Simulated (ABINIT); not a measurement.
## GaN (P6_3mc): G0W0 in ABINIT against the bands in the self-energy

How does the gap of GaN (P6_3mc) converge in the bands in the self-energy?

Main program and level: ABINIT 10.8.3; PBE and many-body steps on it, plane waves.

The database entry behind the starting cell differs from later determinations by our own check (about 0.3 % short, ideal inner coordinate), so it need not match the best structure at ambient conditions.

### 1. Starting point

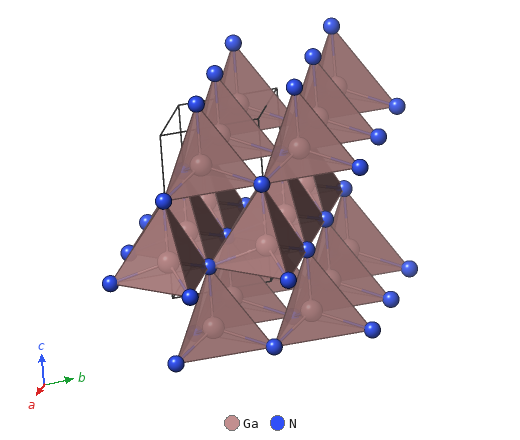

Start, viewed slightly off an axis; gallium pink, nitrogen blue. 3×2×1 cells are drawn. Some periodic images of atoms are drawn too.

The cell and positions come from the Crystallography Open Database and are kept as given unless a step says otherwise.

### 2. Screening, 3×3×2 mesh, 153 bands, screening to 217.7 eV

This step: ABINIT 10.8.3; RPA screening on PBE, plane waves, norm-conserving pseudopotentials.

The RPA dielectric matrix is built and inverted for each q.

run.abi

```
acell 3*1.0 Angstrom
rprim 
  3.179999999980 0.000000000005 0.000000000000
  -1.589999999994 2.753960784015 0.000000000000
  0.000000000000 0.000000000000 5.166000000000
ntypat 2
znucl 31 7
natom 4
typat 1 1 2 2
xred 
  0.333333333333 0.666666666667 0.000000000000
  0.666666666667 0.333333333333 0.500000000000
  0.333333333333 0.666666666667 0.375000000000
  0.666666666667 0.333333333333 0.875000000000
pp_dirpath "pseudos"
pseudos "Ga.upf, N.upf"
ecut 36
ngkpt 3 3 2
nshiftk 1
shiftk 0 0 0
kptopt 1
chksymbreak 0
istwfk *1
occopt 1
irdwfk 1
optdriver 3
nband 153
ecuteps 8
inclvkb 2
awtr 1
symchi 1
indata_prefix "in"
outdata_prefix "out"
tmpdata_prefix "tmp"
```

The run is started by

```sh
$ OMP_NUM_THREADS=1 mpirun -n 8 abinit run.abi > log
```

The program printed:

```text
.Version 10.8.3 of ABINIT. v10.8.2 released Aug 2026.

 Symmetries : space group P6_3 m c (#186); Bravais hP (primitive hexag.)
[... echo of the input left out ...]
== DATASET  1 ==================================================================
-   mpi_nproc: 8, omp_nthreads: 1 (-1 if OMP is not activated)

--- !DatasetInfo
iteration_state: {dtset: 1, }
dimensions: {natom: 4, nkpt: 6, mband: 153, nsppol: 1, nspinor: 1, nspden: 1, mpw: 3162, }
cutoff_energies: {ecut:  36.0, pawecutdg:  -1.0, }
electrons: {nelect:   3.60000000E+01, charge:   0.00000000E+00, occopt:   1.00000000E+00, tsmear:   1.00000000E-02, }

 SCREENING: Calculation of the susceptibility and dielectric matrices

 Based on a program developped by R.W. Godby, V. Olevano, G. Onida, and L. Reining.
 Incorporated in ABINIT by V. Olevano, G.-M. Rignanese, and M. Torrent.
.Using double precision arithmetic ; gwpc =  8

[... cell and pseudopotentials left out ...]
--------------------------------------------------------------------------------

 ==== K-mesh for the wavefunctions ====
 Number of points in the irreducible wedge :     6
[... list of points left out ...]
 Together with 12 symmetry operations and time-reversal symmetry
 yields    18 points in the full Brillouin Zone.

 ==== Q-mesh for the screening function ====
 Number of points in the irreducible wedge :     6
[... list of points left out ...]
 Together with 12 symmetry operations and time-reversal symmetry
 yields    18 points in the full Brillouin Zone.

 setmesh: FFT mesh size selected  =    24x   24x   40
          total number of points  =        23040

 vcoul_init : cutoff-mode = AUXILIARY_FUNCTION
 q-points for optical limit:   1
     1)      0.000010    0.000020    0.000030

- screening: taking advantage of time-reversal symmetry
- Maximum band index for partially occupied states nbvw = 18
- Remaining bands to be divided among processors   nbcw = 135
- Number of bands treated by each node ~16

 Number of electrons calculated from density =   36.0000; Expected =   36.0000
 average of density, n =  0.117914
 r_s =    1.2651
 omega_plasma =   33.1237 [eV]

 calculating chi0 at frequencies [eV] :
  1    0.000000E+00    0.000000E+00
  2    0.000000E+00    3.312371E+01

--------------------------------------------------------------------------------
  q-point number  1        q = ( 0.000000, 0.000000, 0.000000) [r.l.u.]
--------------------------------------------------------------------------------
[... chi0 elements left out ...]
 For q-point:  0.000010 0.000020 0.000030
  dielectric constant =   9.2608
  dielectric constant without local fields =  10.0121

  Average fulfillment of the sum rule on Im[epsilon] for q-point    1 :     73.73  [%]
[... wings left out ...]
  q-point number  2        q = ( 0.333333, 0.000000, 0.000000) [r.l.u.]
--------------------------------------------------------------------------------
[... chi0 elements left out ...]
  Average fulfillment of the sum rule on Im[epsilon] for q-point    2 :     80.93  [%]

 [... 4 further q-points ...]
```

It took 24 s on 8 MPI ranks of Intel Xeon Platinum 8488C (Sapphire Rapids), shared host; peak memory 1.4 GiB; 3.1 min of CPU time.

Numbers from this step:

```yaml
eps_infinity_with_local_fields_on_this_mesh_along_the_program_s_q_direction: 9.261
the_same_without_local_fields: 10.01
plasma_frequency: 33.12 eV
plane_waves_in_the_screening_matrix: 313
```

Local fields lower ε∞ by 8 %. On a Γ-centred mesh this coarse the value itself is usually too large, while a short band sum pulls it down.

### 3. 26 bands

This step: G0W0 on PBE, plane waves, norm-conserving pseudopotentials.

run.abi: that of step 2 with these lines changed.

```diff
@@ -25,8 +25,15 @@
 irdwfk 1
-optdriver 3
-nband 153
+optdriver 4
+nband 26
+gwcalctyp 0
+ecutsigx 36
+symsigma 1
+nkptgw 1
+kptgw 
+  0.0000000000 0.0000000000 0.0000000000
+bdgw 
+  17 20
 ecuteps 8
-inclvkb 2
-awtr 1
-symchi 1
+irdscr 1
+ppmodel 1
 indata_prefix "in"
```

The program printed:

```text
.Version 10.8.3 of ABINIT. v10.8.2 released Aug 2026.

 Symmetries : space group P6_3 m c (#186); Bravais hP (primitive hexag.)
[... echo of the input left out ...]
== DATASET  1 ==================================================================
-   mpi_nproc: 8, omp_nthreads: 1 (-1 if OMP is not activated)

--- !DatasetInfo
iteration_state: {dtset: 1, }
dimensions: {natom: 4, nkpt: 6, mband: 26, nsppol: 1, nspinor: 1, nspden: 1, mpw: 3162, }
cutoff_energies: {ecut:  36.0, pawecutdg:  -1.0, }
electrons: {nelect:   3.60000000E+01, charge:   0.00000000E+00, occopt:   1.00000000E+00, tsmear:   1.00000000E-02, }

 SIGMA: Calculation of the GW corrections

 Based on a program developped by R.W. Godby, V. Olevano, G. Onida, and L. Reining.
 Incorporated in ABINIT by V. Olevano, G.-M. Rignanese, and M. Torrent.
.Using double precision arithmetic ; gwpc =  8

[... cell and pseudopotentials left out ...]
--------------------------------------------------------------------------------

 ==== K-mesh for the wavefunctions ====
 Number of points in the irreducible wedge :     6
[... list of points left out ...]
 Together with 12 symmetry operations and time-reversal symmetry
 yields    18 points in the full Brillouin Zone.

 ==== Q-mesh for screening function ====
 Number of points in the irreducible wedge :     6
[... list of points left out ...]
 Together with 12 symmetry operations and time-reversal symmetry
 yields    18 points in the full Brillouin Zone.

 vcoul_init : cutoff-mode = AUXILIARY_FUNCTION
 q-points for optical limit:   1
     1)      0.000010    0.000020    0.000030
 setmesh: FFT mesh size selected  =    30x   30x   54
          total number of points  =        48600

 Number of electrons calculated from density =   36.0000; Expected =   36.0000
 average of density, n =  0.117914
 r_s =    1.2651
 omega_plasma =   33.1237 [eV]

 === KS Band Gaps ===
  >>>> For spin  1
   Minimum direct gap =   2.0056 [eV], located at k-point      :   0.0000  0.0000  0.0000
   Fundamental gap    =   2.0056 [eV], Top of valence bands at :   0.0000  0.0000  0.0000
                                       Bottom of conduction at :   0.0000  0.0000  0.0000
 SIGMA fundamental parameters:
 PLASMON POLE MODEL  1
 number of plane-waves for SigmaX                 3153
 number of plane-waves for SigmaC and W            313
 number of plane-waves for wavefunctions          3153
 number of bands                                    26
 number of independent spin polarizations            1
 number of spinorial components                      1
 number of k-points in IBZ                           6
 number of q-points in IBZ                           6
 number of symmetry operations                      12
 number of k-points in BZ                           18
 number of q-points in BZ                           18
 number of frequencies for dSigma/dE                 9
 frequency step for dSigma/dE [eV]                0.25
 number of omega for Sigma on real axis              0
 max omega for Sigma on real axis  [eV]           0.00
 zcut for avoiding poles [eV]                     0.10

 EPSILON^-1 parameters (SCR file):
 dimension of the eps^-1 matrix on file            313
 dimension of the eps^-1 matrix used               313
 number of plane-waves for wavefunctions          3153
 number of bands                                   153
 number of q-points in IBZ                           6
 number of frequencies                               2
 number of real frequencies                          1
 number of imag frequencies                          1

 matrix elements of self-energy operator (all in [eV])

 Perturbative Calculation

--- !SelfEnergy_ee
iteration_state: {dtset: 1, }
kpoint     : [   0.000,    0.000,    0.000, ]
spin       : 1
KS_gap     :    2.006
QP_gap     :    2.029
Delta_QP_KS:    0.023
data: !SigmaeeData |
     Band     E0 <VxcDFT>   SigX SigC(E0)      Z dSigC/dE  Sig(E)    E-E0       E
       17   5.475 -18.443 -21.421   4.873   0.811  -0.234 -16.907   1.536   7.011
       18   5.475 -18.443 -21.421   4.873   0.811  -0.234 -16.907   1.536   7.011
       19   7.481 -13.937  -9.460  -2.604   0.833  -0.201 -12.378   1.559   9.040
       20   9.813 -13.383  -8.295  -2.806   0.848  -0.179 -11.448   1.935  11.748

== END DATASET(S) ==============================================================
================================================================================

 -outvars: echo values of variables after computation  --------
           etotal      0.0000000000E+00
            nband          26
             nkpt           6
          spgroup         186
 [... the other variables as echoed above ...]

 Calculation completed.
```

It took 4.7 s on 8 MPI ranks; peak memory 0.4 GiB.

Numbers from this step:

- G0W0 gap on the points computed: 2.029 eV
- starting gap on the mesh: 2.006 eV
- k of the valence top: 0, 0, 0
- k of the conduction bottom: 0, 0, 0
- Z at the valence top: 0.811
- Z at the conduction bottom: 0.833
- least direct G0W0 gap on the computed points: 2.029 eV

### 4. 30 bands

run.abi: that of step 3 with these lines changed.

```diff
@@ -26,3 +26,3 @@
 optdriver 4
-nband 26
+nband 30
 gwcalctyp 0
```

The program printed:

```text
.Version 10.8.3 of ABINIT. v10.8.2 released Aug 2026.

 Symmetries : space group P6_3 m c (#186); Bravais hP (primitive hexag.)
[... echo of the input left out ...]
== DATASET  1 ==================================================================
-   mpi_nproc: 8, omp_nthreads: 1 (-1 if OMP is not activated)

--- !DatasetInfo
iteration_state: {dtset: 1, }
dimensions: {natom: 4, nkpt: 6, mband: 30, nsppol: 1, nspinor: 1, nspden: 1, mpw: 3162, }
cutoff_energies: {ecut:  36.0, pawecutdg:  -1.0, }
electrons: {nelect:   3.60000000E+01, charge:   0.00000000E+00, occopt:   1.00000000E+00, tsmear:   1.00000000E-02, }

 SIGMA: Calculation of the GW corrections

 Based on a program developped by R.W. Godby, V. Olevano, G. Onida, and L. Reining.
 Incorporated in ABINIT by V. Olevano, G.-M. Rignanese, and M. Torrent.
.Using double precision arithmetic ; gwpc =  8

[... cell and pseudopotentials left out ...]
--------------------------------------------------------------------------------

 ==== K-mesh for the wavefunctions ====
 Number of points in the irreducible wedge :     6
[... list of points left out ...]
 Together with 12 symmetry operations and time-reversal symmetry
 yields    18 points in the full Brillouin Zone.

 ==== Q-mesh for screening function ====
 Number of points in the irreducible wedge :     6
[... list of points left out ...]
 Together with 12 symmetry operations and time-reversal symmetry
 yields    18 points in the full Brillouin Zone.

 vcoul_init : cutoff-mode = AUXILIARY_FUNCTION
 q-points for optical limit:   1
     1)      0.000010    0.000020    0.000030
 setmesh: FFT mesh size selected  =    30x   30x   54
          total number of points  =        48600

 Number of electrons calculated from density =   36.0000; Expected =   36.0000
[...]
number of k-points in IBZ                           6
 number of q-points in IBZ                           6
 number of symmetry operations                      12
 number of k-points in BZ                           18
 number of q-points in BZ                           18
 number of frequencies for dSigma/dE                 9
 frequency step for dSigma/dE [eV]                0.25
 number of omega for Sigma on real axis              0
 max omega for Sigma on real axis  [eV]           0.00
 zcut for avoiding poles [eV]                     0.10

 EPSILON^-1 parameters (SCR file):
 dimension of the eps^-1 matrix on file            313
 dimension of the eps^-1 matrix used               313
 number of plane-waves for wavefunctions          3153
 number of bands                                   153
 number of q-points in IBZ                           6
 number of frequencies                               2
 number of real frequencies                          1
 number of imag frequencies                          1

 matrix elements of self-energy operator (all in [eV])

 Perturbative Calculation

--- !SelfEnergy_ee
iteration_state: {dtset: 1, }
kpoint     : [   0.000,    0.000,    0.000, ]
spin       : 1
KS_gap     :    2.006
QP_gap     :    1.985
Delta_QP_KS:   -0.021
data: !SigmaeeData |
     Band     E0 <VxcDFT>   SigX SigC(E0)      Z dSigC/dE  Sig(E)    E-E0       E
       17   5.475 -18.443 -21.421   4.621   0.807  -0.239 -17.117   1.326   6.801
       18   5.475 -18.443 -21.421   4.621   0.807  -0.239 -17.117   1.326   6.801
       19   7.481 -13.937  -9.460  -2.901   0.828  -0.207 -12.632   1.305   8.786
       20   9.813 -13.383  -8.295  -3.275   0.841  -0.190 -11.859   1.524  11.337

== END DATASET(S) ==============================================================
================================================================================

 -outvars: echo values of variables after computation  --------
           etotal      0.0000000000E+00
            nband          30
             nkpt           6
          spgroup         186
 [... the other variables as echoed above ...]

 Calculation completed.
```

The job ended after 4.2 s (8 MPI ranks; peak memory 0.67 GiB; 29 s of CPU time).

This step gave:

```
G0W0 gap on the points computed              : 1.985 eV
starting gap on the mesh                     : 2.006 eV
k of the valence top                         : 0, 0, 0
k of the conduction bottom                   : 0, 0, 0
Z at the valence top                         : 0.807
Z at the conduction bottom                   : 0.828
least direct G0W0 gap on the computed points : 1.985 eV
```

### 5. 52 bands

The self-energy is evaluated for the states that the input lists, and the levels follow from it, in one-shot runs by the linearised quasiparticle equation.

run.abi: that of step 4 with these lines changed.

```diff
@@ -26,3 +26,3 @@
 optdriver 4
-nband 30
+nband 52
 gwcalctyp 0
```

The program printed:

```text
.Version 10.8.3 of ABINIT. v10.8.2 released Aug 2026.

 Symmetries : space group P6_3 m c (#186); Bravais hP (primitive hexag.)
[... echo of the input left out ...]
== DATASET  1 ==================================================================
-   mpi_nproc: 8, omp_nthreads: 1 (-1 if OMP is not activated)

--- !DatasetInfo
iteration_state: {dtset: 1, }
dimensions: {natom: 4, nkpt: 6, mband: 52, nsppol: 1, nspinor: 1, nspden: 1, mpw: 3162, }
cutoff_energies: {ecut:  36.0, pawecutdg:  -1.0, }
[...]
18   5.475 -18.443 -21.421   3.874   0.800  -0.251 -17.727   0.716   6.191
       19   7.481 -13.937  -9.460  -3.519   0.821  -0.217 -13.150   0.787   8.268
       20   9.813 -13.383  -8.295  -4.028   0.832  -0.202 -12.501   0.882  10.695

== END DATASET(S) ==============================================================
================================================================================

 -outvars: echo values of variables after computation  --------
           etotal      0.0000000000E+00
            nband          52
             nkpt           6
          spgroup         186
 [... the other variables as echoed above ...]

 Calculation completed.
```

It took 3.6 s on 8 MPI ranks; peak memory 0.99 GiB; 25 s of CPU time.

This step gave:

```
G0W0 gap on the points computed              : 2.077 eV
starting gap on the mesh                     : 2.006 eV
k of the valence top                         : 0, 0, 0
k of the conduction bottom                   : 0, 0, 0
least direct G0W0 gap on the computed points : 2.077 eV
```

The gap on the mesh goes from 2.01 eV to 2.08 eV, a correction of +0.07 eV.

(Continued in part 2 of 2.)

[Paths, hosts, dates, memory and timing lines, banners, echoed tables and standing remarks are left out of the program output.]

[Logs are printed without paths, hosts, clocks, repeated set-up lines and the standing remarks that a program may print on its own settings, such as how far it seeks lower states.]

[Runs of the session that timed out or met a known fault of the program may be left out.]

[Hosts, paths, dates, database ids (printed as entryN), source tags and the programs' standing remarks are cut or masked in the printed files.]

[G0W0 gaps are taken among the corrected bands and points alone; a level outside them can change the order at an edge.]

[Where the unnamed code stands beside ABINIT at settings called matched, ABINIT's density can come from a denser mesh and the files from another edition; pairs whose starting gaps differed by over 0.03 eV were left out, so agreement reads better than it is.]
